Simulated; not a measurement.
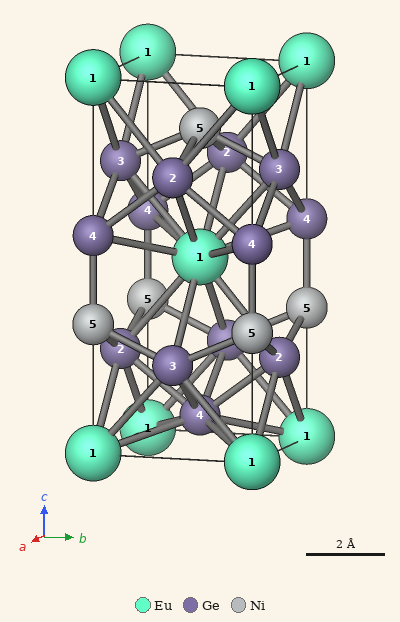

**Figure 1.** The starting structure (ball-and-stick view of the cell 2 times as large as that of the calculation, set on its symmetry axes, seen slightly off an axis; atoms are numbered from 1 in the order of the input). An atom can appear more than once, as a periodic image.

EuNiGe3: geometry relaxation (part 1 of 2)

EuNiGe3 (I4mm, 5 atoms in the cell), computed with DFT PBE, spin-orbit coupling, plane waves, PAW.

The structure derives from a Materials Project entry. It belongs to a series of runs on one base structure; here: volume 18.733 Å³/atom. Figures and captions count atoms from 1; the log counts them from 0 in places.

**Input file**
```yaml
crystal:
  lattice:
    - [-2.1788611517, 2.1788611517, 4.9323498968]
    - [2.1788611517, -2.1788611517, 4.9323498968]
    - [2.1788611517, 2.1788611517, -4.9323498968]
  atoms:
    - { symbol: Eu, position: [0.0028417883, 0.0028417883, 0.0], spin: 6.9, spin_axis: [0.0, 0.0, 1.0] }
    - { symbol: Ge, position: [0.247456788, 0.747456788, 0.5] }
    - { symbol: Ge, position: [0.747456788, 0.247456788, 0.5] }
    - { symbol: Ge, position: [0.5820776697, 0.5820776697, 0.0] }
    - { symbol: Ni, position: [0.3456679659, 0.3456679659, 0.0], spin: 0.05, spin_axis: [0.0, 0.0, 1.0] }
basis:
  ecutwfc: 420
  ecutrho_ratio: 4
kpoints:
  mp_grid: { grid: [10, 10, 10] }
hamiltonian:
  xc: pbe
scf:
  occupations: { method: gaussian, width: 0.05 }
output:
  forces: true
  stress: true
  eigenvalues: true
  populations: true
magnetization:
  noncollinear: true
  spin_orbit: true
relax:
  f_tol: 0.01
  max_steps: 40
  cell: { stress_tol: 0.1, fix: [volume] }
```

Run on 4 threads of Arm Neoverse V1, 24 GiB of memory available, shared host.

Launched with:
```bash
dft run input.yaml --threads 4 --pin off --max-ram 7168MiB --backend cpu --events-out ev --progress --plain --runs-dir out
```

**The program's output**
```
Eu: projections on atomic orbitals take those of the free atom [Kr 4d10] 4f7 5s2 5p6 5d0 6s2, of charge +0.00 (hamiltonian.pseudopotentials.projection_atoms); the dataset's partial waves leave at most 9.9e-4 of an orbital's norm unspanned inside its sphere
Engine: dft, aarch64-unknown-linux-gnu
Pseudopotentials: kind: paw_fr
Pseudopotential: Eu, paw_fr, valence charge 17, recommended cutoff 420 eV (normal), Eu.paw#standard-fr
Pseudopotential: Ge, paw_fr, valence charge 14, recommended cutoff 420 eV (normal), Ge.paw#standard-fr
Pseudopotential: Ni, paw_fr, valence charge 18, recommended cutoff 420 eV (normal), Ni.paw#standard-fr
Functional definition: PBE
  parameter kappa = 0.804
  parameter beta = 0.06672455060314922
  exchange = pbe_x(kappa = kappa, mu = beta*pi^2/3)
  correlation = pbe_c(beta = beta)
Crystal: 5 atoms, lattice volume = 93.664 Å³
Basis set: ecut = 420 eV, 1833 PW (Γ), exchange–correlation on 80×80×80 points (8 copies of the dense FFT grid, shifted against one another)
Bands: 94, of which v1, the nominal top of the filled ones, is band 77 counted from 1 (76 counted from 0)
Symmetry: 4 space group operations + 4 with time reversal
Magnetic group: BNS 107.231 (UNI 891), of the structure as read, at distance tolerance 4.5e-5 Å
k-points: 140 of 1000 (time reversal used)
Projection manifold: j_resolved (fully-relativistic pseudo-atomic orbitals)
Non-local potential: Eu, projectors of the file, l = 0: 3, l = 1: 4, l = 2: 4, l = 3: 6
Non-local potential: Ge, projectors of the file, l = 0: 2, l = 1: 4, l = 2: 6, l = 3: 2
Non-local potential: Ni, projectors of the file, l = 0: 3, l = 1: 4, l = 2: 6, l = 3: 2
PAW form: soft (Blöchl's): semilocal exchange-correlation on the pseudo side does not see the compensation charge
PAW one-centre angular grid: Eu, 590 points (default); XC on 64 Gauss nodes
PAW one-centre angular grid: Ge, 590 points (default); XC on 64 Gauss nodes
PAW one-centre angular grid: Ni, 590 points (default); XC on 64 Gauss nodes
Initial density: superposition of atomic densities (chi_scale 0.1, normalization cell)
Starting moments: Σ|m| = 6.95 μB on 2 of 5 sites
Initial wavefunctions: pseudopotential atomic-orbital guess
Functional: x = pbe(κ = 0.804, μ = 0.2195149727645171), c = pbe(β = 0.06672455060314922)
SCF iter   1: F=—  HF=-27502.947208 eV  |F-HF|=—  |Δ(HF+E_count)|=         —  Δρ=3.53e-1  dr2=1.24e1  dr2_m=2.67e1  ethr=3.10e-3  |M|=7.04e0 ∫|m|=7.19e0 μB  |m|>n=0.0e0 m-floor=0.0e0 τ_xc=0.0e0 mc-row=0.0e0  β_m=0.30  ⟨swp⟩=6.0  Hψ=57534  notcnv=0  defer=34
preconditioner: auto → Kerker (q_TF=auto, 2.641 Å⁻¹)  [metal: Δε(μ)=0.009 eV  Ē_g=16.099 eV  σ=0.050 eV  W_gap=0.10  n_scr=32 (ndim 8)  ℏωp=31.4 eV  f_vac=0.000  D(μ)=1.48/eV (n_scr^D=10)]
spin=Noncollinear: Kerker preconditioning applied to the charge; magnetization (m_x, m_y, m_z) channels mix plain (no charge-response kernel on spin).
SCF iter   2: F=—  HF=-27503.062599 eV  |F-HF|=—  |Δ(HF+E_count)|=   1.15e-1  Δρ=2.30e-1  dr2=1.37e0  dr2_m=1.14e1  ethr=3.10e-3  |M|=6.82e0 ∫|m|=7.04e0 μB  |m|>n=0.0e0 m-floor=0.0e0 τ_xc=8.4e-4 mc-row=0.0e0  β_m=0.30  ⟨swp⟩=3.0  Hψ=27354  notcnv=0  defer=1576
SCF iter   3: F=—  HF=-27503.430201 eV  |F-HF|=—  |Δ(HF+E_count)|=   3.68e-1  Δρ=1.61e-1  dr2=1.84e0  dr2_m=5.57e0  ethr=1.78e-3  |M|=6.74e0 ∫|m|=6.96e0 μB  |m|>n=0.0e0 m-floor=0.0e0 τ_xc=1.0e-3 mc-row=0.0e0  β_m=0.30  ⟨swp⟩=2.1  Hψ=26610  notcnv=0  defer=1572
SCF iter   4: F=—  HF=-27503.503340 eV  |F-HF|=—  |Δ(HF+E_count)|=   7.31e-2  Δρ=1.28e-1  dr2=4.56e-1  dr2_m=3.53e0  ethr=1.78e-3  |M|=6.87e0 ∫|m|=7.09e0 μB  |m|>n=0.0e0 m-floor=0.0e0 τ_xc=1.1e-3 mc-row=0.0e0  β_m=0.30  ⟨swp⟩=2.9  Hψ=15749  notcnv=0  defer=1572
SCF iter   5: F=—  HF=-27503.672302 eV  |F-HF|=—  |Δ(HF+E_count)|=   1.69e-1  Δρ=4.97e-2  dr2=1.66e0  dr2_m=5.31e-1  ethr=5.92e-4  |M|=6.37e0 ∫|m|=6.68e0 μB  |m|>n=0.0e0 m-floor=0.0e0 τ_xc=1.0e-3 mc-row=0.0e0  β_m=0.30  ⟨swp⟩=3.1  Hψ=26329  notcnv=0  defer=1515
SCF iter   6: F=—  HF=-27503.649313 eV  |F-HF|=—  |Δ(HF+E_count)|=   2.30e-2  Δρ=6.78e-2  dr2=9.83e-2  dr2_m=9.87e-1  ethr=5.92e-4  |M|=6.73e0 ∫|m|=6.98e0 μB  |m|>n=0.0e0 m-floor=0.0e0 τ_xc=9.2e-4 mc-row=0.0e0  β_m=1.00  ⟨swp⟩=3.1  Hψ=14640  notcnv=0  defer=1515
SCF iter   7: F=—  HF=-27503.453560 eV  |F-HF|=—  |Δ(HF+E_count)|=   1.96e-1  Δρ=5.81e-3  dr2=2.47e-2  dr2_m=7.01e-3  ethr=1.28e-4  |M|=6.67e0 ∫|m|=6.93e0 μB  |m|>n=0.0e0 m-floor=0.0e0 τ_xc=8.6e-4 mc-row=0.0e0  β_m=0.30  ⟨swp⟩=2.5  Hψ=25954  notcnv=0  defer=1531
SCF iter   8: F=—  HF=-27503.597886 eV  |F-HF|=—  |Δ(HF+E_count)|=   1.44e-1  Δρ=8.52e-3  dr2=7.41e-2  dr2_m=7.71e-3  ethr=3.21e-5  |M|=6.58e0 ∫|m|=6.86e0 μB  |m|>n=0.0e0 m-floor=0.0e0 τ_xc=8.1e-4 mc-row=0.0e0  β_m=0.30  ⟨swp⟩=3.0  Hψ=22617  notcnv=0  defer=1531
Mixer restart at iter 8: flushing history
spin-set hold released at iteration 8 (site moments contracting): the magnetisation degrees of freedom join the quasi-Newton model from the next iteration; the mixer history was flushed
SCF iter   9: F=—  HF=-27503.681536 eV  |F-HF|=—  |Δ(HF+E_count)|=   8.36e-2  Δρ=1.58e-2  dr2=2.10e-1  dr2_m=5.36e-2  ethr=3.21e-5  |M|=6.80e0 ∫|m|=7.02e0 μB  |m|>n=0.0e0 m-floor=0.0e0 τ_xc=7.8e-4 mc-row=0.0e0  β_m=0.55  ⟨swp⟩=3.0  Hψ=22643  notcnv=0  defer=1531  recentre
SCF iter  10: F=—  HF=-27503.714558 eV  |F-HF|=—  |Δ(HF+E_count)|=   3.30e-2  Δρ=6.58e-3  dr2=3.10e-2  dr2_m=5.49e-3  ethr=3.21e-5  |M|=6.71e0 ∫|m|=6.95e0 μB  |m|>n=0.0e0 m-floor=0.0e0 τ_xc=7.4e-4 mc-row=0.0e0  β_m=0.77  ⟨swp⟩=2.0  Hψ=25773  notcnv=0  defer=1523
SCF iter  11: F=—  HF=-27503.831591 eV  |F-HF|=—  |Δ(HF+E_count)|=   1.17e-1  Δρ=4.27e-2  dr2=1.29e0  dr2_m=6.18e-4  ethr=3.21e-5  |M|=6.70e0 ∫|m|=6.96e0 μB  |m|>n=0.0e0 m-floor=0.0e0 τ_xc=6.9e-4 mc-row=0.0e0  β_m=0.46  ⟨swp⟩=3.1  Hψ=26355  notcnv=0  defer=1523  recentre
SCF iter  12: F=—  HF=-27503.737019 eV  |F-HF|=—  |Δ(HF+E_count)|=   9.46e-2  Δρ=2.08e-3  dr2=3.12e-3  dr2_m=9.81e-5  ethr=3.21e-5  |M|=6.66e0 ∫|m|=6.92e0 μB  |m|>n=0.0e0 m-floor=0.0e0 τ_xc=6.9e-4 mc-row=0.0e0  β_m=0.53  ⟨swp⟩=2.9  Hψ=27426  notcnv=0  defer=1523
SCF iter  13: F=—  HF=-27503.737901 eV  |F-HF|=—  |Δ(HF+E_count)|=   8.82e-4  Δρ=9.02e-4  dr2=7.48e-4  dr2_m=1.45e-4  ethr=4.05e-6  |M|=6.66e0 ∫|m|=6.92e0 μB  |m|>n=0.0e0 m-floor=0.0e0 τ_xc=6.7e-4 mc-row=0.0e0  β_m=0.77  ⟨swp⟩=2.0  Hψ=19991  notcnv=0  defer=1523
SCF iter  14: F=—  HF=-27503.737914 eV  |F-HF|=—  |Δ(HF+E_count)|=   1.35e-5  Δρ=2.89e-4  dr2=6.86e-5  dr2_m=1.08e-5  ethr=9.72e-7  |M|=6.66e0 ∫|m|=6.92e0 μB  |m|>n=0.0e0 m-floor=0.0e0 τ_xc=6.6e-4 mc-row=0.0e0  β_m=0.81  ⟨swp⟩=2.0  Hψ=17381  notcnv=0  defer=1523
SCF iter  15: F=—  HF=-27503.737971 eV  |F-HF|=—  |Δ(HF+E_count)|=   5.70e-5  Δρ=1.57e-4  dr2=1.96e-5  dr2_m=1.40e-7  ethr=8.90e-8  |M|=6.66e0 ∫|m|=6.92e0 μB  |m|>n=0.0e0 m-floor=0.0e0 τ_xc=6.6e-4 mc-row=0.0e0  β_m=0.74  ⟨swp⟩=1.1  Hψ=11800  notcnv=0  defer=1523
SCF iter  16: F=—  HF=-27503.737970 eV  |F-HF|=—  |Δ(HF+E_count)|=   1.37e-6  Δρ=3.24e-5  dr2=1.09e-6  dr2_m=9.94e-8  ethr=2.55e-8  |M|=6.66e0 ∫|m|=6.92e0 μB  |m|>n=0.0e0 m-floor=0.0e0 τ_xc=6.6e-4 mc-row=0.0e0  β_m=0.72  ⟨swp⟩=1.9  Hψ=14797  notcnv=0  defer=1523
SCF iter  17: F=—  HF=-27503.737970 eV  |F-HF|=—  |Δ(HF+E_count)|=   6.09e-8  Δρ=1.80e-5  dr2=2.52e-7  dr2_m=5.28e-10  ethr=1.41e-9  |M|=6.66e0 ∫|m|=6.92e0 μB  |m|>n=0.0e0 m-floor=0.0e0 τ_xc=6.6e-4 mc-row=0.0e0  β_m=0.86  ⟨swp⟩=2.0  Hψ=21211  notcnv=0  defer=1523
SCF iter  18: F=—  HF=-27503.737970 eV  |F-HF|=—  |Δ(HF+E_count)|=  9.57e-10  Δρ=1.29e-5  dr2=1.33e-7  dr2_m=1.56e-8  ethr=1.30e-10  |M|=6.66e0 ∫|m|=6.92e0 μB  |m|>n=0.0e0 m-floor=0.0e0 τ_xc=6.6e-4 mc-row=0.0e0  β_m=0.77  ⟨swp⟩=12.7  Hψ=69110  notcnv=0
SCF iter  19: F=-27503.737970 eV  HF=-27503.737970 eV  |F-HF|=3.35e-8  |Δ(HF+E_count)|=   9.42e-9  Δρ=7.02e-6  dr2=3.35e-8  dr2_m=1.49e-9  ethr=1.30e-10  |M|=6.66e0 ∫|m|=6.92e0 μB  |m|>n=0.0e0 m-floor=0.0e0 τ_xc=6.6e-4 mc-row=0.0e0  ⟨swp⟩=5.0  Hψ=49791  notcnv=0
SCF 1 converged in 19 iterations: F = -27503.737970 eV  dr2 = 3.35e-8
  greatest PAW one-centre occupation: 1.000 electrons in one spin orbital (limit 2), on the Ni atom at site 4 (counted from 0), in its partial waves of l = 1
relax step   1: F+E_penalty+E_count = -27503.73796978 eV  Δ(F+E_penalty+E_count) = +0.000e0 eV  max|allowed force component| = 1.888e-2 eV/Å  Δτ_max = 0.0000 Å  P = +0.267 GPa  Ω = 93.664 Å³  fix = [volume]  reactions: volume +0.267 GPa  (19 SCF iters, dr2 threshold 1.00e-7 eV, accepted)
Projection manifold: j_resolved (fully-relativistic pseudo-atomic orbitals)
Initial density: handed on by an earlier stage of this run
Starting moments: Σ|m| = 6.95 μB on 2 of 5 sites; this step starts from the density that it was given
Initial wavefunctions: those handed on with the density
iter 1 solved again at ethr=6.48e-8 eV; its pass at ethr=3.10e-3 eV (dr2=4.99e-5 eV) is discarded
SCF iter   1: F=—  HF=-27503.737492 eV  |F-HF|=—  |Δ(HF+E_count)|=         —  Δρ=1.95e-3  dr2=4.93e-5  dr2_m=8.14e-4  ethr=6.48e-8  |M|=6.66e0 ∫|m|=6.92e0 μB  |m|>n=0.0e0 m-floor=0.0e0 τ_xc=6.7e-4 mc-row=0.0e0  β_m=0.30  ⟨swp⟩=2.8  Hψ=48813  notcnv=0
preconditioner: auto → Kerker (q_TF=auto, 2.641 Å⁻¹)  [metal: Δε(μ)=0.008 eV  Ē_g=17.114 eV  σ=0.050 eV  W_gap=0.09  n_scr=32 (ndim 8)  ℏωp=31.4 eV  f_vac=0.000  D(μ)=3.19/eV (n_scr^D=30)]
spin=Noncollinear: Kerker preconditioning applied to the charge; magnetization (m_x, m_y, m_z) channels mix plain (no charge-response kernel on spin).
SCF iter   2: F=—  HF=-27503.737700 eV  |F-HF|=—  |Δ(HF+E_count)|=   2.07e-4  Δρ=1.41e-3  dr2=2.58e-5  dr2_m=4.24e-4  ethr=6.41e-8  |M|=6.66e0 ∫|m|=6.92e0 μB  |m|>n=0.0e0 m-floor=0.0e0 τ_xc=6.6e-4 mc-row=0.0e0  β_m=0.65  ⟨swp⟩=2.0  Hψ=18496  notcnv=0
SCF iter   3: F=—  HF=-27503.737973 eV  |F-HF|=—  |Δ(HF+E_count)|=   2.73e-4  Δρ=8.23e-4  dr2=4.62e-4  dr2_m=7.01e-6  ethr=3.35e-8  |M|=6.67e0 ∫|m|=6.92e0 μB  |m|>n=0.0e0 m-floor=0.0e0 τ_xc=6.6e-4 mc-row=0.0e0  β_m=0.42  ⟨swp⟩=3.0  Hψ=30389  notcnv=0
SCF iter   4: F=—  HF=-27503.737928 eV  |F-HF|=—  |Δ(HF+E_count)|=   4.45e-5  Δρ=7.46e-5  dr2=5.18e-6  dr2_m=7.77e-7  ethr=3.35e-8  |M|=6.66e0 ∫|m|=6.92e0 μB  |m|>n=0.0e0 m-floor=0.0e0 τ_xc=6.6e-4 mc-row=0.0e0  β_m=0.51  ⟨swp⟩=2.3  Hψ=24127  notcnv=0
SCF iter   5: F=—  HF=-27503.737996 eV  |F-HF|=—  |Δ(HF+E_count)|=   6.77e-5  Δρ=1.24e-4  dr2=1.52e-5  dr2_m=2.80e-6  ethr=6.73e-9  |M|=6.66e0 ∫|m|=6.92e0 μB  |m|>n=0.0e0 m-floor=0.0e0 τ_xc=6.6e-4 mc-row=0.0e0  β_m=0.51  ⟨swp⟩=2.0  Hψ=19588  notcnv=0
SCF iter   6: F=—  HF=-27503.737995 eV  |F-HF|=—  |Δ(HF+E_count)|=   8.49e-7  Δρ=2.38e-5  dr2=7.04e-7  dr2_m=6.90e-8  ethr=6.73e-9  |M|=6.66e0 ∫|m|=6.92e0 μB  |m|>n=0.0e0 m-floor=0.0e0 τ_xc=6.6e-4 mc-row=0.0e0  β_m=0.73  ⟨swp⟩=2.0  Hψ=15037  notcnv=0
SCF iter   7: F=—  HF=-27503.737995 eV  |F-HF|=—  |Δ(HF+E_count)|=   9.49e-8  Δρ=5.51e-6  dr2=9.43e-8  dr2_m=3.87e-10  ethr=9.14e-10  |M|=6.66e0 ∫|m|=6.92e0 μB  |m|>n=0.0e0 m-floor=0.0e0 τ_xc=6.6e-4 mc-row=0.0e0  β_m=0.86  ⟨swp⟩=2.1  Hψ=18157  notcnv=0
SCF iter   8: F=-27503.737995 eV  HF=-27503.737995 eV  |F-HF|=8.37e-9  |Δ(HF+E_count)|=   1.90e-8  Δρ=3.38e-6  dr2=9.42e-9  dr2_m=6.58e-10  ethr=2.89e-11  |M|=6.66e0 ∫|m|=6.92e0 μB  |m|>n=0.0e0 m-floor=0.0e0 τ_xc=6.6e-4 mc-row=0.0e0  ⟨swp⟩=9.3  Hψ=76180  notcnv=0
SCF 2 converged in 8 iterations: F = -27503.737995 eV  dr2 = 9.42e-9
relax step   2: F+E_penalty+E_count = -27503.73799519 eV  Δ(F+E_penalty+E_count) = -2.541e-5 eV  max|allowed force component| = 1.067e-2 eV/Å  Δτ_max = 0.0020 Å  P = +0.263 GPa  Ω = 93.664 Å³  energy of the carried Pulay correction = +1.066e-17 eV  fix = [volume]  reactions: volume +0.263 GPa  (8 SCF iters, dr2 threshold 2.23e-8 eV, accepted)
Projection manifold: j_resolved (fully-relativistic pseudo-atomic orbitals)
iter 1 solved again at ethr=8.20e-9 eV; its pass at ethr=3.10e-3 eV (dr2=6.31e-6 eV) is discarded
SCF iter   1: F=—  HF=-27503.738003 eV  |F-HF|=—  |Δ(HF+E_count)|=         —  Δρ=7.74e-5  dr2=6.30e-6  dr2_m=1.17e-6  ethr=8.20e-9  |M|=6.66e0 ∫|m|=6.92e0 μB  |m|>n=0.0e0 m-floor=0.0e0 τ_xc=6.6e-4 mc-row=0.0e0  β_m=0.30  ⟨swp⟩=2.5  Hψ=49031  notcnv=0
preconditioner: auto → Kerker (q_TF=auto, 2.641 Å⁻¹)  [metal: Δε(μ)=0.009 eV  Ē_g=17.114 eV  σ=0.050 eV  W_gap=0.11  n_scr=32 (ndim 8)  ℏωp=31.4 eV  f_vac=0.000  D(μ)=3.19/eV (n_scr^D=30)]
spin=Noncollinear: Kerker preconditioning applied to the charge; magnetization (m_x, m_y, m_z) channels mix plain (no charge-response kernel on spin).
SCF iter   2: F=—  HF=-27503.738003 eV  |F-HF|=—  |Δ(HF+E_count)|=   2.57e-7  Δρ=7.61e-5  dr2=6.46e-6  dr2_m=9.79e-7  ethr=8.19e-9  |M|=6.66e0 ∫|m|=6.92e0 μB  |m|>n=0.0e0 m-floor=0.0e0 τ_xc=6.6e-4 mc-row=0.0e0  β_m=0.32  ⟨swp⟩=1.0  Hψ=13161  notcnv=0
SCF iter   3: F=—  HF=-27503.738003 eV  |F-HF|=—  |Δ(HF+E_count)|=   5.30e-9  Δρ=9.82e-5  dr2=9.41e-6  dr2_m=1.48e-6  ethr=8.19e-9  |M|=6.66e0 ∫|m|=6.92e0 μB  |m|>n=0.0e0 m-floor=0.0e0 τ_xc=6.6e-4 mc-row=0.0e0  β_m=0.26  ⟨swp⟩=2.0  Hψ=15174  notcnv=0
SCF iter   4: F=—  HF=-27503.738002 eV  |F-HF|=—  |Δ(HF+E_count)|=   8.71e-7  Δρ=1.26e-5  dr2=1.35e-7  dr2_m=9.46e-9  ethr=8.19e-9  |M|=6.66e0 ∫|m|=6.92e0 μB  |m|>n=0.0e0 m-floor=0.0e0 τ_xc=6.6e-4 mc-row=0.0e0  β_m=0.59  ⟨swp⟩=2.0  Hψ=18639  notcnv=0
SCF iter   5: F=—  HF=-27503.738002 eV  |F-HF|=—  |Δ(HF+E_count)|=   2.56e-8  Δρ=7.39e-6  dr2=5.23e-8  dr2_m=4.37e-9  ethr=1.75e-10  |M|=6.66e0 ∫|m|=6.92e0 μB  |m|>n=0.0e0 m-floor=0.0e0 τ_xc=6.6e-4 mc-row=0.0e0  β_m=0.73  ⟨swp⟩=2.0  Hψ=23423  notcnv=0
SCF iter   6: F=—  HF=-27503.738002 eV  |F-HF|=—  |Δ(HF+E_count)|=   4.49e-9  Δρ=1.13e-5  dr2=8.72e-8  dr2_m=2.31e-9  ethr=6.79e-11  |M|=6.66e0 ∫|m|=6.92e0 μB  |m|>n=0.0e0 m-floor=0.0e0 τ_xc=6.6e-4 mc-row=0.0e0  β_m=0.49  ⟨swp⟩=2.0  Hψ=16757  notcnv=0
SCF iter   7: F=-27503.738002 eV  HF=-27503.738002 eV  |F-HF|=2.06e-9  |Δ(HF+E_count)|=   8.10e-9  Δρ=1.86e-6  dr2=3.01e-9  dr2_m=1.12e-10  ethr=9.25e-12  |M|=6.66e0 ∫|m|=6.92e0 μB  |m|>n=0.0e0 m-floor=0.0e0 τ_xc=6.6e-4 mc-row=0.0e0  ⟨swp⟩=8.3  Hψ=74766  notcnv=0
SCF 3 converged in 7 iterations: F = -27503.738002 eV  dr2 = 3.01e-9
```
